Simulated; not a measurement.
Co4Ge: single-point calculation

System: Co4Ge (R-3m, 5 atoms in the cell).
Method: DFT PBEsol, scalar-relativistic, plane waves, PAW, spin-polarised.

The structure derives from a Materials Project entry. Figures and captions count atoms from 1; the log counts them from 0 in places.

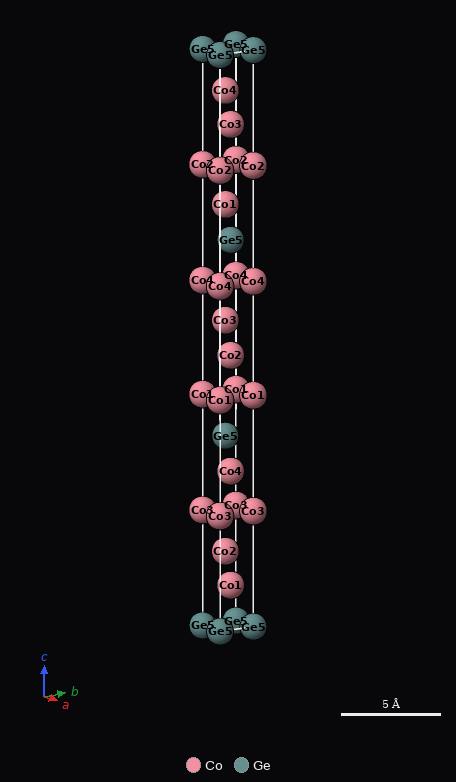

Figure 1. The input geometry (spheres-only view of the cell 3 times as large as that of the calculation, set on its symmetry axes, seen slightly off an axis; atoms are numbered from 1 in the order of the input). An atom can appear more than once, as a periodic image.

## Key numbers

- outcome: converged
- space group (tolerance 0.01 Å): R-3m (166)
- electrons treated: 82
- free energy: −24624.8351 eV
- Fermi energy: 17.444 eV
- gap on the k-point mesh: none (metallic)
- net moment of the cell: 5.84 μB
- integrated absolute moment: 6.48 μB
- pressure: −8.81 GPa
- largest force (length of the vector): 0.094 eV/Å
- hardware: 1 thread of AMD EPYC (Zen 5), 32 GiB of memory available, shared host
- wall time: 7.7 s
- peak memory: 0.58 GiB

The cell is under a tension of 8.8 GPa at this level, so it is not at its equilibrium volume.

## The input
```yaml
crystal:
  lattice:
    - [1.3124950637, 0.7577693783, 9.8626483117]
    - [-1.3124950637, 0.7577693783, 9.8626483117]
    - [0.0, -1.5155387567, 9.8626483117]
  atoms:
    - { symbol: Co, position: [0.40116, 0.40116, 0.40116], spin: 3.0 }
    - { symbol: Co, position: [0.79968, 0.79968, 0.79968], spin: 3.0 }
    - { symbol: Co, position: [0.20032, 0.20032, 0.20032], spin: 3.0 }
    - { symbol: Co, position: [0.59884, 0.59884, 0.59884], spin: 3.0 }
    - { symbol: Ge, position: [0.0, 0.0, 0.0] }
basis:
  ecutwfc: 420
kpoints:
  mp_grid: { grid: [6, 6, 6] }
hamiltonian:
  xc: pbesol
scf:
  occupations: { method: gaussian, width: 0.1 }
output:
  forces: true
  stress: true
  eigenvalues: true
  populations: true
magnetization:
  spin_polarized: true
```

Launch command:
```bash
dft run input.yaml --threads 1 --pin off --max-ram 2560MiB --backend cpu --events-out ev --progress --plain --runs-dir out
```

## The program's output
```
basis.fft_grid_basis auto: the FFT boxes are laid along the combinations [[1, 0, -1], [0, 1, -1], [0, 0, 1]] of the cell's own vectors, 2.625, 2.625 and 9.978 Å long. The dense box has 18×18×72 points. Along the cell's own vectors, as sized, it would have 72×72×72, 16.00 times as many. Of the 12 symmetry operations that the crystal satisfies within crystal.symmetry.tolerance (time reversal apart; of a slab, those that keep its plane) the dense box along the cell's own vectors carries 12, and the one as laid loses 8 of those. basis.fft_grid_basis: typed keeps the cell's own vectors: state it where this run's energies or levels are differenced outside the engine with another run's, or held beside a run that keeps those vectors.
Engine: dft, x86_64-unknown-linux-gnu
Pseudopotentials: kind: paw
Pseudopotential: Co, paw, valence charge 17, recommended cutoff 420 eV (normal), Co.paw
Pseudopotential: Ge, paw, valence charge 14, recommended cutoff 420 eV (normal), Ge.paw
Functional definition: PBEsol
  exchange = pbesol_x
  correlation = pbesol_c
Crystal: 5 atoms, lattice volume = 58.854 Å³
Basis set: ecut = 420 eV, 1179 PW (Γ), FFT grids on a1−a3, a2−a3, a3, exchange–correlation on 36×36×144 points (8 copies of the dense FFT grid, shifted against one another)
Bands: 57, of which v1, the nominal top of the filled ones, is band 41 counted from 1 (40 counted from 0)
Symmetry: 12 space group operations
Space group: R-3m (ITA 166), of the structure as read, at distance tolerance 3.9e-5 Å
Magnetic group: BNS 166.97 (UNI 1327), of the structure as read, at distance tolerance 3.9e-5 Å
k-points: 32 of 216
Non-local potential: Co, projectors of the file, l = 0: 3, l = 1: 2, l = 2: 3, l = 3: 1
Non-local potential: Ge, projectors of the file, l = 0: 2, l = 1: 2, l = 2: 3, l = 3: 1
PAW form: soft (Blöchl's): semilocal exchange-correlation on the pseudo side does not see the compensation charge
PAW frozen core: Co, regenerated for the run's functional, and the local potential with it (the file was generated under x = pbe(κ = 0.804, μ = 0.2195149727645171), c = pbe(β = 0.06672455060314922))
PAW frozen core: Ge, regenerated for the run's functional, and the local potential with it (the file was generated under x = pbe(κ = 0.804, μ = 0.2195149727645171), c = pbe(β = 0.06672455060314922))
PAW one-centre angular grid: Co, 590 points (default); XC on 64 Gauss nodes
PAW one-centre angular grid: Ge, 590 points (default); XC on 64 Gauss nodes
Initial density: superposition of atomic densities (chi_scale 0.1, normalization cell)
Starting moments: Σ|m| = 12 μB on 4 of 5 sites
Initial wavefunctions: pseudopotential atomic-orbital guess
Functional: x = pbesol(κ = 0.804, μ = 0.12345679012345678), c = pbesol(β = 0.046)
SCF iter   1: F=—  HF=-24624.101290 eV  |F-HF|=—  |Δ(HF+E_count)|=         —  Δρ=1.61e-1 (↑1.61e-1 ↓6.70e-2)  dr2=4.79e0  dr2_m=6.47e0  M=7.173 μB ∫|m|=7.546 μB  β_m=0.30  ethr=3.10e-3  ⟨swp⟩=6.1  Hψ=12482  notcnv=0  defer=41
Mixer restart at iter 1: flushing history
preconditioner: auto → Kerker (q_TF=auto, 2.883 Å⁻¹)  [metal: Δε(μ)=0.001 eV  Ē_g=13.980 eV  σ=0.100 eV  W_gap=0.00  n_scr=20 (ndim 8)  ℏωp=34.2 eV  f_vac=0.000  D(μ)=6.11/eV (n_scr^D=72)]
spin=Collinear: Kerker preconditioning applied to the charge; magnetization (m = ρ↑ − ρ↓) channel mixes plain (no charge-response kernel on spin).
SCF iter   2: F=—  HF=-24622.454478 eV  |F-HF|=—  |Δ(HF+E_count)|=    1.65e0  Δρ=8.75e-2 (↑8.75e-2 ↓7.68e-2)  dr2=1.47e0  dr2_m=3.55e0  M=6.958 μB ∫|m|=7.362 μB  β_m=0.53  ethr=3.10e-3  ⟨swp⟩=2.2  Hψ=5545  notcnv=0  defer=451
SCF iter   3: F=—  HF=-24624.513011 eV  |F-HF|=—  |Δ(HF+E_count)|=    2.06e0  Δρ=5.32e-2 (↑5.32e-2 ↓4.91e-2)  dr2=1.13e0  dr2_m=1.37e0  M=6.112 μB ∫|m|=6.655 μB  β_m=0.76  ethr=1.79e-3  ⟨swp⟩=2.1  Hψ=5229  notcnv=0  defer=454
SCF iter   4: F=—  HF=-24624.961354 eV  |F-HF|=—  |Δ(HF+E_count)|=   4.48e-1  Δρ=3.47e-2 (↑3.47e-2 ↓9.23e-3)  dr2=9.07e-1  dr2_m=1.61e-1  M=5.767 μB ∫|m|=6.392 μB  β_m=0.72  ethr=1.37e-3  ⟨swp⟩=2.2  Hψ=4756  notcnv=0  defer=450
SCF iter   5: F=—  HF=-24624.847833 eV  |F-HF|=—  |Δ(HF+E_count)|=   1.14e-1  Δρ=6.75e-3 (↑6.75e-3 ↓5.57e-3)  dr2=1.54e-1  dr2_m=8.74e-4  M=5.815 μB ∫|m|=6.442 μB  β_m=0.66  ethr=1.11e-3  ⟨swp⟩=2.2  Hψ=4600  notcnv=0  defer=454
SCF iter   6: F=—  HF=-24624.838708 eV  |F-HF|=—  |Δ(HF+E_count)|=   9.12e-3  Δρ=5.43e-3 (↑3.50e-3 ↓5.43e-3)  dr2=3.58e-2  dr2_m=1.26e-3  M=5.837 μB ∫|m|=6.464 μB  β_m=0.70  ethr=1.88e-4  ⟨swp⟩=2.2  Hψ=5591  notcnv=0  defer=449
SCF iter   7: F=—  HF=-24624.838343 eV  |F-HF|=—  |Δ(HF+E_count)|=   3.65e-4  Δρ=3.37e-3 (↑1.50e-3 ↓3.37e-3)  dr2=1.00e-2  dr2_m=8.39e-4  M=5.838 μB ∫|m|=6.471 μB  β_m=0.59  ethr=4.37e-5  ⟨swp⟩=2.1  Hψ=5367  notcnv=0  defer=449
SCF iter   8: F=—  HF=-24624.835101 eV  |F-HF|=—  |Δ(HF+E_count)|=   3.24e-3  Δρ=1.61e-3 (↑1.12e-3 ↓1.61e-3)  dr2=5.01e-4  dr2_m=9.39e-4  M=5.839 μB ∫|m|=6.478 μB  β_m=0.80  ethr=1.22e-5  ⟨swp⟩=2.5  Hψ=5679  notcnv=0  defer=449
SCF iter   9: F=—  HF=-24624.835076 eV  |F-HF|=—  |Δ(HF+E_count)|=   2.56e-5  Δρ=1.13e-3 (↑3.06e-4 ↓1.13e-3)  dr2=8.85e-4  dr2_m=1.22e-4  M=5.845 μB ∫|m|=6.485 μB  β_m=0.89  ethr=6.11e-7  ⟨swp⟩=2.1  Hψ=6048  notcnv=0  defer=449
SCF iter  10: F=—  HF=-24624.835102 eV  |F-HF|=—  |Δ(HF+E_count)|=   2.60e-5  Δρ=1.60e-4 (↑1.11e-4 ↓1.60e-4)  dr2=2.27e-5  dr2_m=4.81e-6  M=5.843 μB ∫|m|=6.484 μB  β_m=0.86  ethr=6.11e-7  ⟨swp⟩=2.0  Hψ=4692  notcnv=0  defer=449
SCF iter  11: F=—  HF=-24624.835102 eV  |F-HF|=—  |Δ(HF+E_count)|=   6.43e-8  Δρ=4.87e-5 (↑3.86e-5 ↓4.87e-5)  dr2=3.43e-6  dr2_m=8.03e-7  M=5.843 μB ∫|m|=6.484 μB  β_m=0.93  ethr=2.77e-8  ⟨swp⟩=1.8  Hψ=4603  notcnv=0  defer=449
SCF iter  12: F=—  HF=-24624.835103 eV  |F-HF|=—  |Δ(HF+E_count)|=   9.34e-7  Δρ=9.86e-5 (↑3.78e-5 ↓9.86e-5)  dr2=1.46e-5  dr2_m=7.37e-7  M=5.843 μB ∫|m|=6.484 μB  β_m=0.93  ethr=4.18e-9  ⟨swp⟩=2.0  Hψ=4560  notcnv=0  defer=449
SCF iter  13: F=—  HF=-24624.835103 eV  |F-HF|=—  |Δ(HF+E_count)|=   2.11e-7  Δρ=4.04e-5 (↑2.28e-5 ↓4.04e-5)  dr2=3.25e-6  dr2_m=8.87e-8  M=5.843 μB ∫|m|=6.484 μB  β_m=0.70  ethr=4.18e-9  ⟨swp⟩=1.8  Hψ=4138  notcnv=0  defer=449
SCF iter  14: F=—  HF=-24624.835102 eV  |F-HF|=—  |Δ(HF+E_count)|=   2.43e-7  Δρ=1.05e-5 (↑3.57e-6 ↓1.05e-5)  dr2=1.39e-7  dr2_m=2.13e-8  M=5.843 μB ∫|m|=6.484 μB  β_m=0.83  ethr=3.96e-9  ⟨swp⟩=1.0  Hψ=3648  notcnv=0  defer=449
SCF iter  15: F=—  HF=-24624.835102 eV  |F-HF|=—  |Δ(HF+E_count)|=   8.18e-9  Δρ=3.95e-6 (↑2.81e-6 ↓3.95e-6)  dr2=1.62e-8  dr2_m=1.81e-9  M=5.843 μB ∫|m|=6.484 μB  β_m=0.70  ethr=1.69e-10  ⟨swp⟩=1.0  Hψ=3648  notcnv=0  defer=449
SCF iter  16: F=—  HF=-24624.835102 eV  |F-HF|=—  |Δ(HF+E_count)|=  5.64e-10  Δρ=9.13e-6 (↑2.48e-6 ↓9.13e-6)  dr2=1.32e-7  dr2_m=6.06e-9  M=5.843 μB ∫|m|=6.484 μB  β_m=0.74  ethr=1.98e-11  ⟨swp⟩=2.0  Hψ=4620  notcnv=0  defer=449
SCF iter  17: F=-24624.835102 eV  HF=-24624.835102 eV  |F-HF|=1.14e-9  |Δ(HF+E_count)|=   2.73e-9  Δρ=1.12e-6 (↑4.49e-7 ↓1.12e-6)  dr2=1.25e-9  dr2_m=9.77e-11  M=5.843 μB ∫|m|=6.484 μB  ethr=1.98e-11  ⟨swp⟩=7.9  Hψ=13213  notcnv=0
SCF 1 converged in 17 iterations: F = -24624.835102 eV  dr2 = 1.25e-9
  greatest PAW one-centre occupation: 1.001 electrons in one spin orbital (limit 2), on the Co atom at site 3 (counted from 0), in its partial waves of l = 1
```

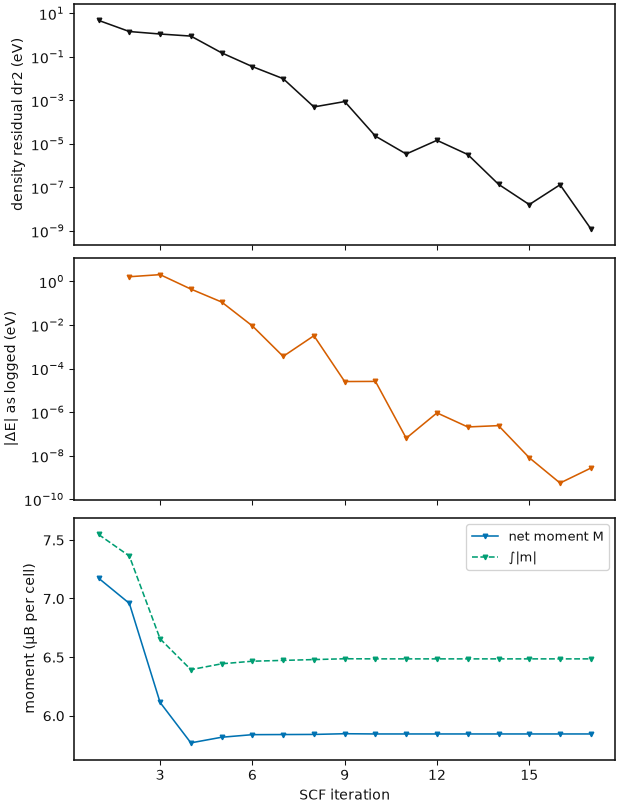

Figure 2. Convergence of the self-consistent field: density residual dr2, size of the energy change and magnetic moment against the SCF iteration. The residual falls unevenly and jumps up by a factor of two or more 2 times on the way down. The net moment goes from 7.2 to 5.8 μB per cell.

```
SCF converged after 17 iterations
Magnetization: 5.8429 μB (43.9215 up, 38.0785 down)
Absolute magnetization: 6.4839 μB (∫|ρ↑−ρ↓|, with the PAW one-centre terms)
Spin contamination: 0.1149 ħ² per cell (⟨S²⟩ above its minimum at these occupations)
Per-site moments (μB) at R_I (Å): [(1.3276156127921792, 1.0118359971272723), (1.736605189806888, 1.0118359971272723), (1.7366051898068897, 1.0118359971272748), (1.32761561279218, 1.0118359971272748), (-0.011353556720839514, 1.0373625733797815)]
Free energy (F): -24624.835102 eV
Harris-Foulkes:  -24624.835102 eV  (|F-HF|=1.14e-9)
Internal energy: -24624.811702 eV  (E = F + TS)
E sigma→0 (E₀):  -24624.823402 eV
Entropy (-TS):   -0.023400 eV (-4.680 meV/atom)
Fermi energy:    17.443943 eV
--- Per-component energies (eV) ---
  E_band       = -1086.150992
  E_kinetic    = 1925.176018
  E_local      = -13802.357249  (includes V_loc(G=0)·N_el)
  E_nonlocal   = 2248.773788
  E_hartree    = 5844.213945
  E_xc         = -705.431941
  E_vxc        = -882.015579  (∫ρ·V_xc dr)
  E_paw        = -7911.445270  (= ΣΔE_a)
  E_vpaw       = -2264.154025  (= ΣTr[D̂ρ^β])
  E_aug_tail   = 0.000537  (compensation charges beyond the density's cutoff)
  E_ewald      = -12225.413143
  E_core_change = 1.671613  (= ΣΔE_core)
  E_smearing   = -0.023400  (= −TS)
  E_closure    = -0.000000  (closes the sum)
  Σ components = -24624.835102   (vs F -24624.835102, Δ=0.00e0)
--- Forces (eV/Å), atoms counted from 1 ---
  atom   1  Co     0.00000000    -0.00000000     0.09385673
  atom   2  Co    -0.00000000    -0.00000000     0.03547437
  atom   3  Co     0.00000000     0.00000000    -0.03547437
  atom   4  Co     0.00000000     0.00000000    -0.09385673
  atom   5  Ge    -0.00000000     0.00000000     0.00000000
  max |Σ_I F_I| component: 2.78e-17 eV/Å
--- Stress (GPa, compression-positive) ---
       -9.845134      -0.000000       0.000000
       -0.000000      -9.845134      -0.000000
        0.000000      -0.000000      -6.743899
  P = ⅓ Tr σ = -8.8114 GPa (-88.114 kbar)
--- Band table (eV; the first three rows and the last of 64) ---
  k-point 0 ↑: bands = ["-78.4187", "-78.3937", "-78.0159", "-78.0158", "-41.8381", "-41.7539", "-41.7539", "-41.7288", "-41.7288", "-41.7028", "-41.3990", "-41.3990", "-41.3989", "-41.3989", "-41.3258", "-41.3197", "-7.5327", "-7.5327", "-7.4706", "-7.2815", "-7.2815", "3.1663", "9.1722", "9.3537", "12.1795", "12.4933", "13.9180", "14.6478", "14.6478", "14.6885", "14.6885", "14.9549", "14.9549", "15.0199", "15.0199", "15.0447", "15.1540", "15.7957", "15.7957", "15.8341", "15.8341", "16.0452", "16.2474", "16.2474", "16.5878", "16.5878", "22.5828", "25.3399", "29.7123", "29.7123", "33.4957", "33.6407", "34.1546", "34.1546", "34.7370", "36.2814", "37.0410"]
  k-point 1 ↑: bands = ["-78.4126", "-78.3907", "-78.0115", "-78.0114", "-41.8290", "-41.7949", "-41.7646", "-41.7606", "-41.7355", "-41.6980", "-41.4327", "-41.4318", "-41.4074", "-41.4073", "-41.3220", "-41.3185", "-7.5576", "-7.4677", "-7.4171", "-7.3240", "-7.2905", "3.9545", "9.9381", "10.2308", "12.6902", "13.0226", "13.8760", "14.2670", "14.4050", "14.4992", "14.7386", "14.8168", "14.9719", "15.0102", "15.0951", "15.2065", "15.3169", "15.3454", "15.5282", "15.6766", "15.9275", "16.0005", "16.2482", "16.6322", "17.2040", "17.8192", "23.4560", "24.2246", "25.7196", "27.2630", "30.8457", "31.3454", "32.3570", "33.5935", "34.1724", "34.7445", "35.2071"]
  k-point 2 ↑: bands = ["-78.3997", "-78.3854", "-78.0027", "-78.0027", "-41.8678", "-41.8538", "-41.7853", "-41.7753", "-41.7497", "-41.7060", "-41.4977", "-41.4946", "-41.4243", "-41.4242", "-41.3168", "-41.3155", "-7.6178", "-7.4068", "-7.3358", "-7.3081", "-7.3074", "6.3199", "11.7593", "12.1820", "12.9921", "13.2661", "13.5304", "13.6735", "14.0830", "14.4278", "14.6345", "14.7450", "15.0655", "15.1711", "15.2220", "15.3222", "15.7301", "15.9985", "16.0255", "16.1300", "16.2474", "16.3518", "16.3641", "16.6719", "17.8507", "19.1482", "19.7688", "24.7252", "24.8177", "25.3761", "25.6446", "27.5916", "28.5047", "29.1667", "30.6068", "31.4805", "32.9214"]
  k-point 31 ↓: bands = ["-76.4283", "-76.4277", "-76.3281", "-76.3022", "-39.9640", "-39.9326", "-39.7908", "-39.7908", "-39.7903", "-39.7903", "-39.7725", "-39.6853", "-39.6853", "-39.6587", "-39.6587", "-39.6513", "-7.5275", "-7.5275", "-7.4761", "-7.2864", "-7.2864", "3.1558", "8.7007", "10.6673", "11.0831", "13.5404", "14.7166", "16.1759", "16.1759", "16.2517", "16.2517", "16.3942", "16.4164", "16.4164", "16.4729", "16.4729", "16.6315", "17.0014", "17.3348", "17.3348", "17.5500", "17.5500", "17.7309", "17.7309", "18.3059", "18.3059", "21.8358", "28.9488", "29.3069", "29.7361", "29.7361", "34.2154", "34.2154", "34.6408", "35.4637", "36.7908", "37.7977"]
--- Löwdin populations: 5 sites ---
  site symbol       q [e]    m [muB]
     0     Co     16.7011     1.3060
     1     Co     16.7409     1.7292
     2     Co     16.7409     1.7292
     3     Co     16.7011     1.3060
     4     Ge     14.2593    -0.0255
  spilling = 0.010448 (of n_electrons = 82.000000)
```

## File populations.tsv
```
# site	symbol	l	j	q_up	q_dn
# orbitals = lowdin
# n_electrons = 82.000000
# spilling = 0.010448
0	Co	0_3S	-	0.992189	0.992568
0	Co	0_4S	-	0.380222	0.416756
0	Co	1_3P	-	2.998235	2.998243
0	Co	2_3D	-	4.632903	3.289943
1	Co	0_3S	-	0.994435	0.994654
1	Co	0_4S	-	0.459807	0.492176
1	Co	1_3P	-	2.998787	2.998763
1	Co	2_3D	-	4.782021	3.020293
2	Co	0_3S	-	0.994435	0.994654
2	Co	0_4S	-	0.459807	0.492176
2	Co	1_3P	-	2.998787	2.998763
2	Co	2_3D	-	4.782021	3.020293
3	Co	0_3S	-	0.992189	0.992568
3	Co	0_4S	-	0.380222	0.416756
3	Co	1_3P	-	2.998235	2.998243
3	Co	2_3D	-	4.632903	3.289943
4	Ge	0_4S	-	0.734829	0.714720
4	Ge	1_4P	-	1.383825	1.429459
4	Ge	2_3D	-	4.998263	4.998202
```

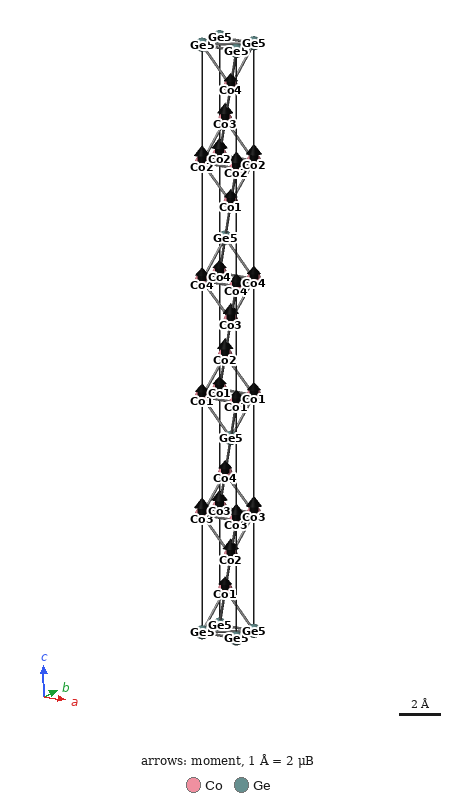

Figure 3. Magnetic moments of the sites as black arrows (ball-and-stick view of the cell 3 times as large as that of the calculation, set on its symmetry axes, seen slightly off an axis; atoms are numbered from 1 in the order of the input); small moments hardly show. The run is collinear, so the axis drawn is arbitrary. Site moments: Co2, Co3 (1.74 μB); Co1, Co4 (1.33 μB). They are counted near the atoms and needn't add up to the moment of the cell.

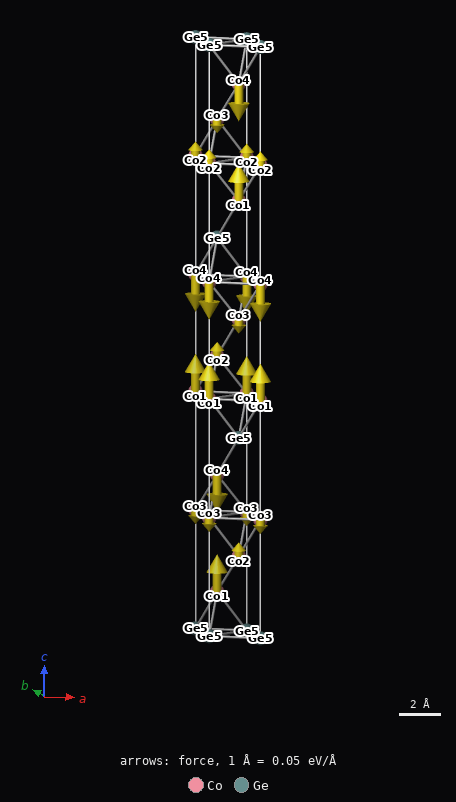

Figure 4. Forces on the atoms as yellow arrows (ball-and-stick view of the cell 3 times as large as that of the calculation, set on its symmetry axes, seen at an oblique angle; atoms are numbered from 1 in the order of the input). The largest act on Co1, Co4 (0.09 eV/Å); Co2, Co3 (0.04 eV/Å). The geometry is not a stationary point of this energy.
